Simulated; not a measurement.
System: Th2Au.

Input

```
crystal:
  lattice:
    - [-3.7618043997, 3.7618043997, 2.8364005173]
    - [3.7618043997, -3.7618043997, 2.8364005173]
    - [3.7618043997, 3.7618043997, -2.8364005173]
  atoms:
    - { symbol: Th, position: [0.1572368447, 0.6572368447, 0.8144736894] }
    - { symbol: Th, position: [0.6572368447, 0.8427631553, 0.5] }
    - { symbol: Th, position: [0.8427631553, 0.3427631553, 0.1855263107] }
    - { symbol: Th, position: [0.3427631553, 0.1572368447, 0.5] }
    - { symbol: Au, position: [0.75, 0.75, 0.0] }
    - { symbol: Au, position: [0.25, 0.25, 0.0] }
basis:
  ecutwfc: 420
kpoints:
  mp_grid: { grid: [10, 10, 10] }
hamiltonian:
  xc: pbesol
scf:
  occupations: { method: gaussian, width: 0.15 }
output:
  forces: true
  stress: true
  eigenvalues: true
  write_density: true
  write_potential: true
  elf: true
  volumetric_format: npy
```

Command:

```sh
dft run input.yaml --threads 4 --pin off --max-ram 10240MiB --backend cpu --events-out ev --progress --plain --runs-dir out
```

Below, planes, directions and counts refer to the conventional cell (a = 7.52 Å, b = 7.52 Å, c = 5.67 Å, α = 90.00°, β = 90.00°, γ = 90.00°).

Space group I4/mcm; changed on purpose from its base cell (shift of Th1 along [1 1 0], its symmetry partners moved alike: +0.000 A in the relaxed cell; c/a of the conventional cell at fixed volume 0.7540).

These are results of DFT PBEsol, scalar-relativistic, plane waves, PAW, not measurements.

Q: What will maps of the valence pseudo-density and electron localisation function show?

A: Th–Th (3.35 Å): ρ at the midpoint is about 0.19 e/Å³; the ELF is about 0.10 at the midpoint; no shared electron pair shows on this line.
Th–Th (3.46 Å): ρ is about 0.16 e/Å³ halfway; the ELF is about 0.15 at the midpoint; no shared electron pair shows on this line.

Q: Does the calculation make it a metal, or give it a gap?

A: It is metallic or semimetallic at this level of theory: no gap opens.

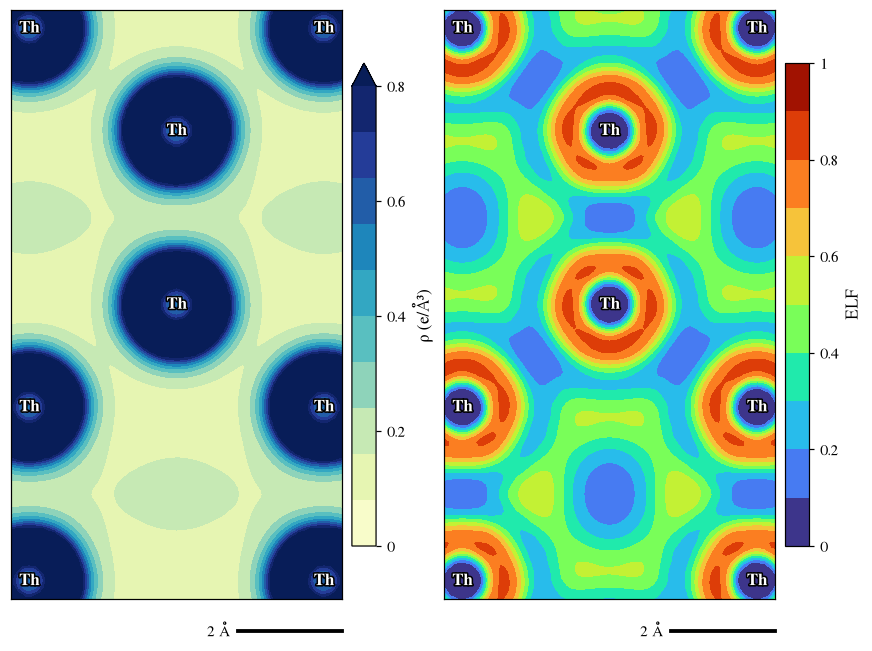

Computed valence pseudo-density and electron localisation function on the (110) plane of the conventional cell, in this order. 

The PBEsol single point behind this (6 atoms in its input) took 18 s on 4 threads of Arm Neoverse V1, with a peak memory of 0.98 GiB. The host was shared, so the time is rough. The program was a development build.
